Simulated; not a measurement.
# BN: a line through a two-coordinate scan, part 2 of 2

Aim: follow the energy of BN (P6_3mc, No. 186; 4 atoms in the cell) along one coordinate, strain +e along x and -e along y, with the other held at strain +e along z and -e/2 along x and y = 0.00 %.

DFT LDA, scalar-relativistic, plane waves, PAW. Earlier steps stand in the parts before.

### Step 6. Point (−2.33 %, 0.00 %)

input.yaml

```yaml
crystal:
  lattice:
    - [2.4645338988, 0.0, 0.0]
    - [-1.2322669494, 2.2361823444, 0.0]
    - [0.0, 0.0, 4.1752150364]
  atoms:
    - { symbol: B, position: [0.6666666667, 0.3333333333, 0.999708731] }
    - { symbol: B, position: [0.3333333333, 0.6666666667, 0.499708731] }
    - { symbol: "N", position: [0.6666666667, 0.3333333333, 0.625291269] }
    - { symbol: "N", position: [0.3333333333, 0.6666666667, 0.125291269] }
basis:
  ecutwfc: 520.0
kpoints:
  mp_grid: { grid: [12, 12, 6] }
hamiltonian:
  xc: lda
  pseudopotentials: { kind: paw }
scf:
  occupations: { method: gaussian, width: 0.05 }
output:
  forces: true
  stress: true
  eigenvalues: true
relax:
  adjacent_minimum: "off"
  f_tol: 0.01
  max_steps: 30
```

On the command line:

```
> dft run input.yaml --threads 1 --pin off --max-ram 2048MiB --backend cpu --events-out ev --progress --plain --runs-dir out
```

Output, shortened:

```text
Warning: output.stress: scf.convergence.dr2_threshold = 1e-7 eV (the SCF's general default) is looser than the 4e-10 eV advised for a printed stress (1e-10 eV for each atom of the cell: 4). What an SCF threshold leaves in a stress goes as its square root, and in the free energy as the [...]
Warning: RAYON_NUM_THREADS=1 ignored (pool sized by the plan → 1); use --threads N
[...]
Pseudopotentials: kind: paw
Pseudopotential: B, paw, valence charge 3, recommended cutoff 420 eV (normal), B.paw
Pseudopotential: N, paw, valence charge 5, recommended cutoff 420 eV (normal), N.paw
Functional definition: SPW92
[...]
Crystal: 4 atoms, lattice volume = 23.010 Å³
Basis set: ecut = 520 eV, 615 PW (Γ)
Bands: 12, of which v1, the nominal top of the filled ones, is band 8 counted from 1 (7 counted from 0)
Symmetry: 4 space group operations
Space group: Cmc21 (ITA 36), of the structure as read, at distance tolerance 2.8e-5 Å
k-points: 172 of 864 (time reversal used)
[...]
--- Forces (eV/Å), atoms counted from 1 ---
  atom   1  B      0.00000000    -0.00385745     0.00012930
  atom   2  B      0.00000000     0.00385745     0.00012930
  atom   3  N      0.00000000    -0.00137104    -0.00014717
  atom   4  N      0.00000000     0.00137104    -0.00014717
[...]
--- Stress (GPa, compression-positive) ---
       21.027200       0.000000       0.000000
        0.000000     -19.220433       0.000000
        0.000000       0.000000      -0.118953
  P = ⅓ Tr σ = 0.5626 GPa (5.626 kbar)
--- Band table (eV; the first three rows and the last of 172) ---
  k-point 0: bands = ["-9.0447", "-4.7098", "0.3163", "9.0662", "9.5992", "11.2190", "11.3208", "11.7372", "19.2293", "20.1529", "20.2569", "21.7547"]
[...]
--- Relaxed structure (4 steps of the walk, 4 accepted, 0 SCFs on fresh bases) ---
  F+E_penalty+E_count = -1052.81599011 eV   max|allowed force component| = 3.857e-3 eV/Å
  atoms:
    - { symbol: B, position: [0.6668726014009446, 0.33374520280188924, 0.9996346816745048] }
    - { symbol: B, position: [0.3331273985990553, 0.6662547971981108, 0.4996346816745052] }
    - { symbol: N, position: [0.664741718893111, 0.3294834377862219, 0.6253653183254946] }
    - { symbol: N, position: [0.33525828110688893, 0.670516562213778, 0.12536531832549477] }
```

Run time: 46 s. Hardware: 1 thread of Arm Neoverse N1, shared host; peak memory 0.35 GiB.

Relaxation path:

```
step  E - E(step 1) (eV/cell)  largest force component (eV/Å)
   1                   0.0000                          0.2058
   2                  -0.0011                          0.1182
   3                  -0.0017                          0.0038
   4                  -0.0017                          0.0039
```

Step 1 is the start.

That is 17 meV/atom from the zero.

### Step 7. The run at (0.00 %, 0.00 %)

Edit input.yaml of step 6 so:

```diff
@@ -2,4 +2,4 @@
   lattice:
-    - [2.4645338988, 0.0, 0.0]
-    - [-1.2322669494, 2.2361823444, 0.0]
+    - [2.5233274279, 0.0, 0.0]
+    - [-1.261663714, 2.1852656546, 0.0]
     - [0.0, 0.0, 4.1752150364]
@@ -23,2 +23,6 @@
   eigenvalues: true
+  write_density: true
+  write_potential: true
+  elf: true
+  volumetric_format: npy
 relax:
```

On the command line:

```
> dft run input.yaml --threads 1 --pin off --max-ram 2048MiB --backend cpu --events-out ev --progress --plain --runs-dir out
```

Output, shortened:

```text
[...]
relax step   2: F+E_penalty+E_count = -1052.88281764 eV  Δ(F+E_penalty+E_count) = -8.413e-12 eV  max|allowed force component| = 1.743e-3 eV/Å  Δτ_max = 0.0000 Å  (2 SCF iters, accepted)
SCF converged after 2 iterations
Free energy (F): -1052.882818 eV
[...]
E sigma→0 (E₀):  -1052.882818 eV
Fermi energy:    13.974494 eV
[...]
--- Forces (eV/Å), atoms counted from 1 ---
  atom   1  B      0.00000000    -0.00000000    -0.00174219
  atom   2  B     -0.00000000     0.00000000    -0.00174219
  atom   3  N     -0.00000000     0.00000000     0.00174351
  atom   4  N      0.00000000    -0.00000000     0.00174351
[...]
--- Stress (GPa, compression-positive) ---
        0.002846       0.000000      -0.000000
       -0.000000       0.002846       0.000000
       -0.000000       0.000000      -0.013055
  P = ⅓ Tr σ = -0.0025 GPa (-0.025 kbar)
--- Band table (eV; the first three rows and the last of 76) ---
  k-point 0: bands = ["-9.0467", "-4.7096", "0.3143", "9.3224", "9.3224", "11.2150", "11.5089", "11.5089", "19.8655", "19.8655", "20.1432", "21.4317"]
[...]
--- Relaxed structure (2 steps of the walk, 2 accepted, 0 SCFs on fresh bases) ---
  F+E_penalty+E_count = -1052.88281764 eV   max|allowed force component| = 1.743e-3 eV/Å
  atoms:
    - { symbol: B, position: [0.6666666666666666, 0.3333333333333333, 0.9997087309999999] }
    - { symbol: B, position: [0.3333333333333333, 0.6666666666666666, 0.499708731] }
    - { symbol: N, position: [0.6666666666666666, 0.3333333333333333, 0.625291269] }
    - { symbol: N, position: [0.3333333333333333, 0.6666666666666666, 0.12529126899999998] }
```

Run time: 10 s. Hardware: 1 thread of Arm Neoverse N1, shared host; peak memory 0.31 GiB.

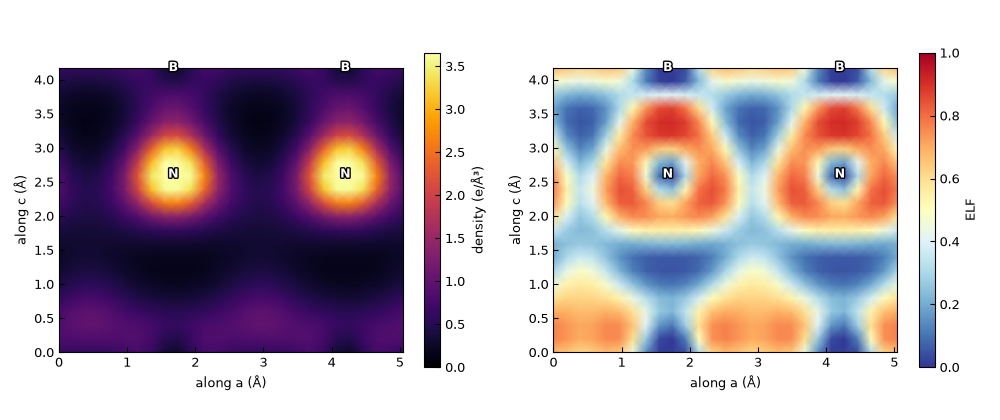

Density (left) and ELF (right) in a lattice plane of the grid's cell (edges 2.52 and 4.18 Å, at 0.333 of the third edge), which holds B and N. Only atoms in the plane are labelled. Both are smooth fields of the valence electrons: close to the nuclei they are not physical.

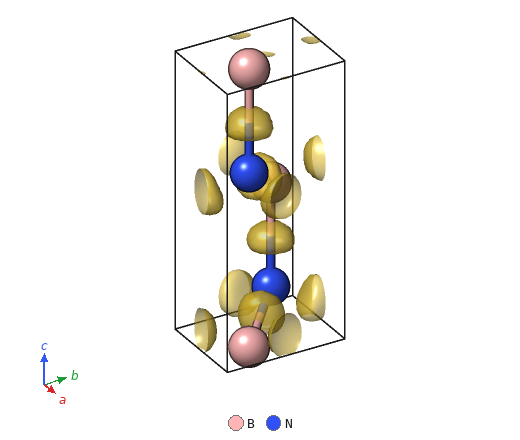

Surface of ELF = 0.85, drawn in one cell.

Maxima of ELF outside the ion cores: 0.93 on the N–B line, 0.8 Å from N.

Energy on the map's scale: 0 meV/atom.

### Step 8. Grid point (4.67 %, 0.00 %)

Edit input.yaml of step 7 so:

```diff
@@ -2,4 +2,4 @@
   lattice:
-    - [2.5233274279, 0.0, 0.0]
-    - [-1.261663714, 2.1852656546, 0.0]
+    - [2.6411668188, 0.0, 0.0]
+    - [-1.3205834094, 2.0832137485, 0.0]
     - [0.0, 0.0, 4.1752150364]
@@ -23,6 +23,2 @@
   eigenvalues: true
-  write_density: true
-  write_potential: true
-  elf: true
-  volumetric_format: npy
 relax:
```

On the command line:

```
> dft run input.yaml --threads 1 --pin off --max-ram 2048MiB --backend cpu --events-out ev --progress --plain --runs-dir out
```

Output, shortened:

```text
[...]
relax step   4: F+E_penalty+E_count = -1052.62897749 eV  Δ(F+E_penalty+E_count) = -1.969e-5 eV  max|allowed force component| = 1.488e-3 eV/Å  Δτ_max = 0.0007 Å  (3 SCF iters, accepted)
SCF converged after 3 iterations
Free energy (F): -1052.628977 eV
[...]
E sigma→0 (E₀):  -1052.628977 eV
Fermi energy:    14.188756 eV
[...]
--- Forces (eV/Å), atoms counted from 1 ---
  atom   1  B      0.00000000     0.00100894    -0.00149603
  atom   2  B      0.00000000    -0.00100894    -0.00149603
  atom   3  N      0.00000000     0.00022784     0.00148070
  atom   4  N      0.00000000    -0.00022784     0.00148070
[...]
--- Stress (GPa, compression-positive) ---
      -33.700251       0.000000       0.000000
        0.000000      40.181152       0.000000
        0.000000       0.000000      -0.545004
  P = ⅓ Tr σ = 1.9786 GPa (19.786 kbar)
--- Band table (eV; the first three rows and the last of 172) ---
  k-point 0: bands = ["-9.0342", "-4.7037", "0.3277", "8.9710", "9.7296", "11.2561", "11.2678", "11.9024", "19.3335", "19.4532", "20.1827", "21.9375"]
[...]
--- Relaxed structure (4 steps of the walk, 4 accepted, 0 SCFs on fresh bases) ---
  F+E_penalty+E_count = -1052.62897749 eV   max|allowed force component| = 1.488e-3 eV/Å
  atoms:
    - { symbol: B, position: [0.6669145150351007, 0.33382903007020137, 0.99947360507798] }
    - { symbol: B, position: [0.3330854849648991, 0.6661709699297984, 0.4994736050779801] }
    - { symbol: N, position: [0.6718258626798335, 0.34365172535966704, 0.6255263949220199] }
    - { symbol: N, position: [0.32817413732016626, 0.6563482746403327, 0.12552639492201986] }
```

It took 50 s on 1 thread of Arm Neoverse N1, shared host; peak memory 0.36 GiB.

Energy on the map's scale: 63 meV/atom.

### Step 9. The run at (7.00 %, 0.00 %)

Edit input.yaml of step 8 so:

```diff
@@ -2,4 +2,4 @@
   lattice:
-    - [2.6411668188, 0.0, 0.0]
-    - [-1.3205834094, 2.0832137485, 0.0]
+    - [2.6999603478, 0.0, 0.0]
+    - [-1.3499801739, 2.0322970588, 0.0]
     - [0.0, 0.0, 4.1752150364]
@@ -23,2 +23,6 @@
   eigenvalues: true
+  write_density: true
+  write_potential: true
+  elf: true
+  volumetric_format: npy
 relax:
```

On the command line:

```
> dft run input.yaml --threads 1 --pin off --max-ram 2048MiB --backend cpu --events-out ev --progress --plain --runs-dir out
```

Output, shortened:

```text
[...]
relax step   6: F+E_penalty+E_count = -1052.32381854 eV  Δ(F+E_penalty+E_count) = -3.793e-10 eV  max|allowed force component| = 3.493e-4 eV/Å  Δτ_max = 0.0000 Å  (2 SCF iters, accepted)
SCF converged after 2 iterations
Free energy (F): -1052.323819 eV
[...]
E sigma→0 (E₀):  -1052.323819 eV
Fermi energy:    14.008235 eV
[...]
--- Forces (eV/Å), atoms counted from 1 ---
  atom   1  B      0.00000000    -0.00014274    -0.00034600
  atom   2  B      0.00000000     0.00014274    -0.00034600
  atom   3  N      0.00000000     0.00015320     0.00035263
  atom   4  N      0.00000000    -0.00015320     0.00035263
[...]
--- Stress (GPa, compression-positive) ---
      -46.270337       0.000000       0.000000
        0.000000      60.421865       0.000000
        0.000000       0.000000      -1.268453
  P = ⅓ Tr σ = 4.2944 GPa (42.944 kbar)
--- Band table (eV; the first three rows and the last of 172) ---
  k-point 0: bands = ["-9.0161", "-4.6926", "0.3468", "8.9014", "9.8532", "11.2579", "11.3202", "12.0975", "19.0399", "19.1885", "20.2289", "21.5701"]
[...]
--- Relaxed structure (6 steps of the walk, 6 accepted, 0 SCFs on fresh bases) ---
  F+E_penalty+E_count = -1052.32381854 eV   max|allowed force component| = 3.493e-4 eV/Å
  atoms:
    - { symbol: B, position: [0.6673049562255091, 0.3346099124510184, 0.999192277176551] }
    - { symbol: B, position: [0.3326950437744908, 0.6653900875489817, 0.4991922771765512] }
    - { symbol: N, position: [0.6750526099460668, 0.3501052198921338, 0.6258077228234489] }
    - { symbol: N, position: [0.3249473900539331, 0.6498947801078663, 0.12580772282344893] }
```

It took 76 s on 1 thread of Arm Neoverse N1, shared host; peak memory 0.36 GiB.

Axes a, b and c in the maps are those of this run's conventional cell (a, b, c = 2.700, 4.065, 4.175 Å).

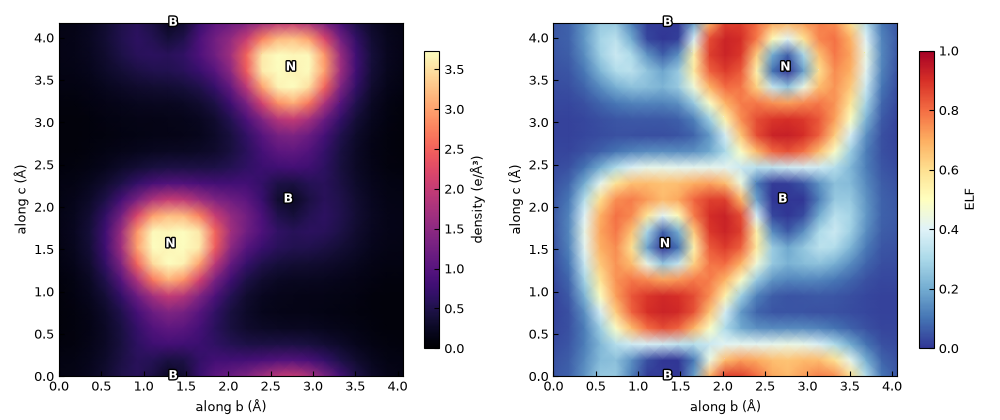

Density (left) and ELF (right) in a lattice plane of the grid's cell (edges 4.06 and 4.18 Å, at 0.000 of the third edge), which holds B and N. Only atoms in the plane are labelled. Both are smooth fields of the valence electrons: close to the nuclei they are not physical.

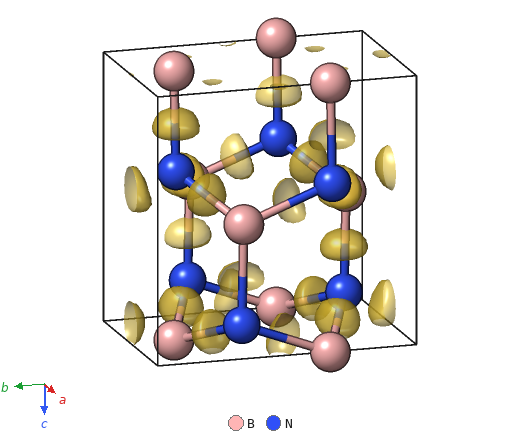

Surface of ELF = 0.85, drawn in one cell.

Outside the cores ELF peaks at 0.93 on the B–N line, 0.8 Å from B; 0.91 on the N–B line, 0.8 Å from N.

On the map this point reads 140 meV/atom.

### Step 10. What came out

The summary covers parts 1 to 2.

| strain +e along x and -e along y (%) | step | energy (meV/atom) | slope (meV/atom per %) | pressure (GPa) | band gap on the k-mesh (eV) |
| --- | --- | --- | --- | --- | --- |
| −7.00 | 3 | 157 | −46 | 5.73 | 4.10 |
| −4.67 | 4 | 68 | −30 | 2.39 | 4.43 |
| −2.33 | 6 | 17 | −14 | 0.56 | 4.71 |
| 0.00 | 7 | 0 | 0 | 0.00 | 4.93 |
| 2.33 | – | 16 | 14 | 0.51 | 4.75 |
| 4.67 | 8 | 63 | 27 | 1.98 | 4.57 |
| 7.00 | 9 | 140 | 39 | 4.29 | 3.82 |

Energies count from the relaxed crystal. Rows without a step come from runs not printed here or follow by symmetry. Slopes come from the forces (and the stress, where the cell changes), not from differences of energies.

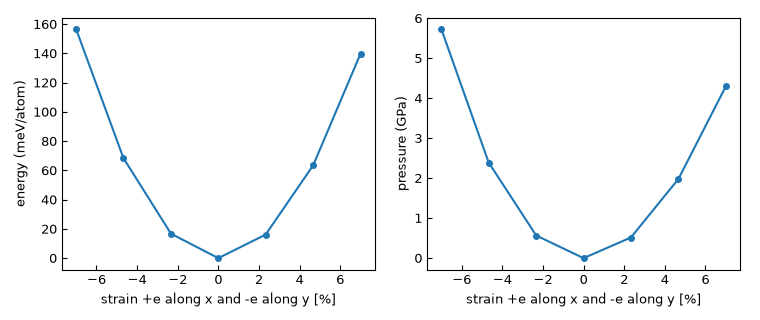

Energy and pressure along the line.

```tsv
run	outcome
step 5, run with xc_grid 2, xc pbe, ecutwfc left out (against step 4)	converged; the pressure goes from 2.4 to 16.9 GPa; the gap on the mesh goes from 4.43 to 4.65 eV
```

**Reading.** The lowest point of the line is at 0.00 %, 0 meV/atom from the zero. Energies and slopes round the minimum, fitted together, put the minimum at 0.000 %, with a curvature of about 6 meV/atom per %². Divided by the reference volume, that is a stiffness of about 1700 GPa for this pattern of strain. The highest point computed, at −7.00 %, lies 157 meV/atom above the lowest. This is one cut through a surface in two coordinates; it holds the lowest point sampled, which need not be a minimum.

These are semilocal Kohn-Sham gaps, which aren't the measured quantity. Such gaps usually fall short of the measured ones.
